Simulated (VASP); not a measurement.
# Electron bands of LaAs, by element

LaAs in the cubic space group Fm3̄m, with a = 6.232 Å. A PBEsol calculation by VASP (11 × 11 × 11 k-points). The size of the dots shows how much of each state lies on each element, as shares of the weight projected on atoms.

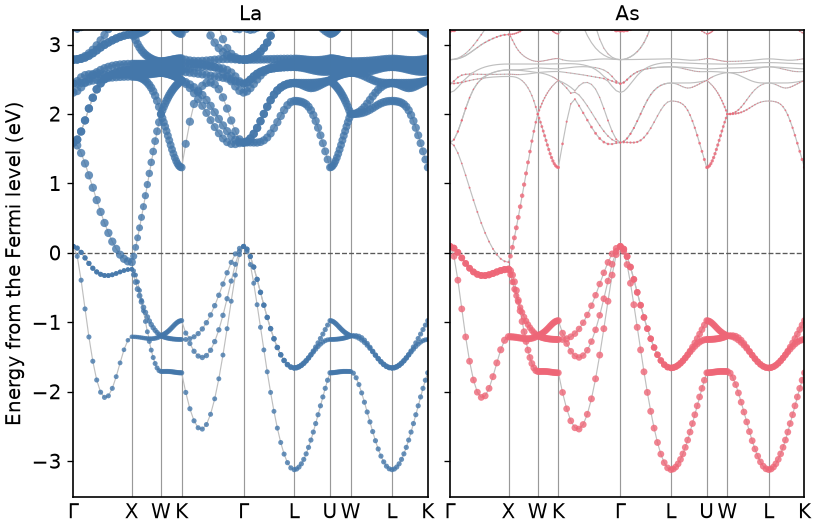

Within 0.3 eV of the Fermi level the states on these lines have 56 % of their weight on As and 44 % on La. The run leaves out spin–orbit coupling, which splits some of these bands by up to a few tenths of an eV.

Measured cost: 35 s on 2 MPI ranks of AMD EPYC 9R45 (Zen 5), shared host (VASP, SCF and bands, PBEsol, LaAs, 2 atoms, k-mesh 11×11×11, cutoff 400 eV).
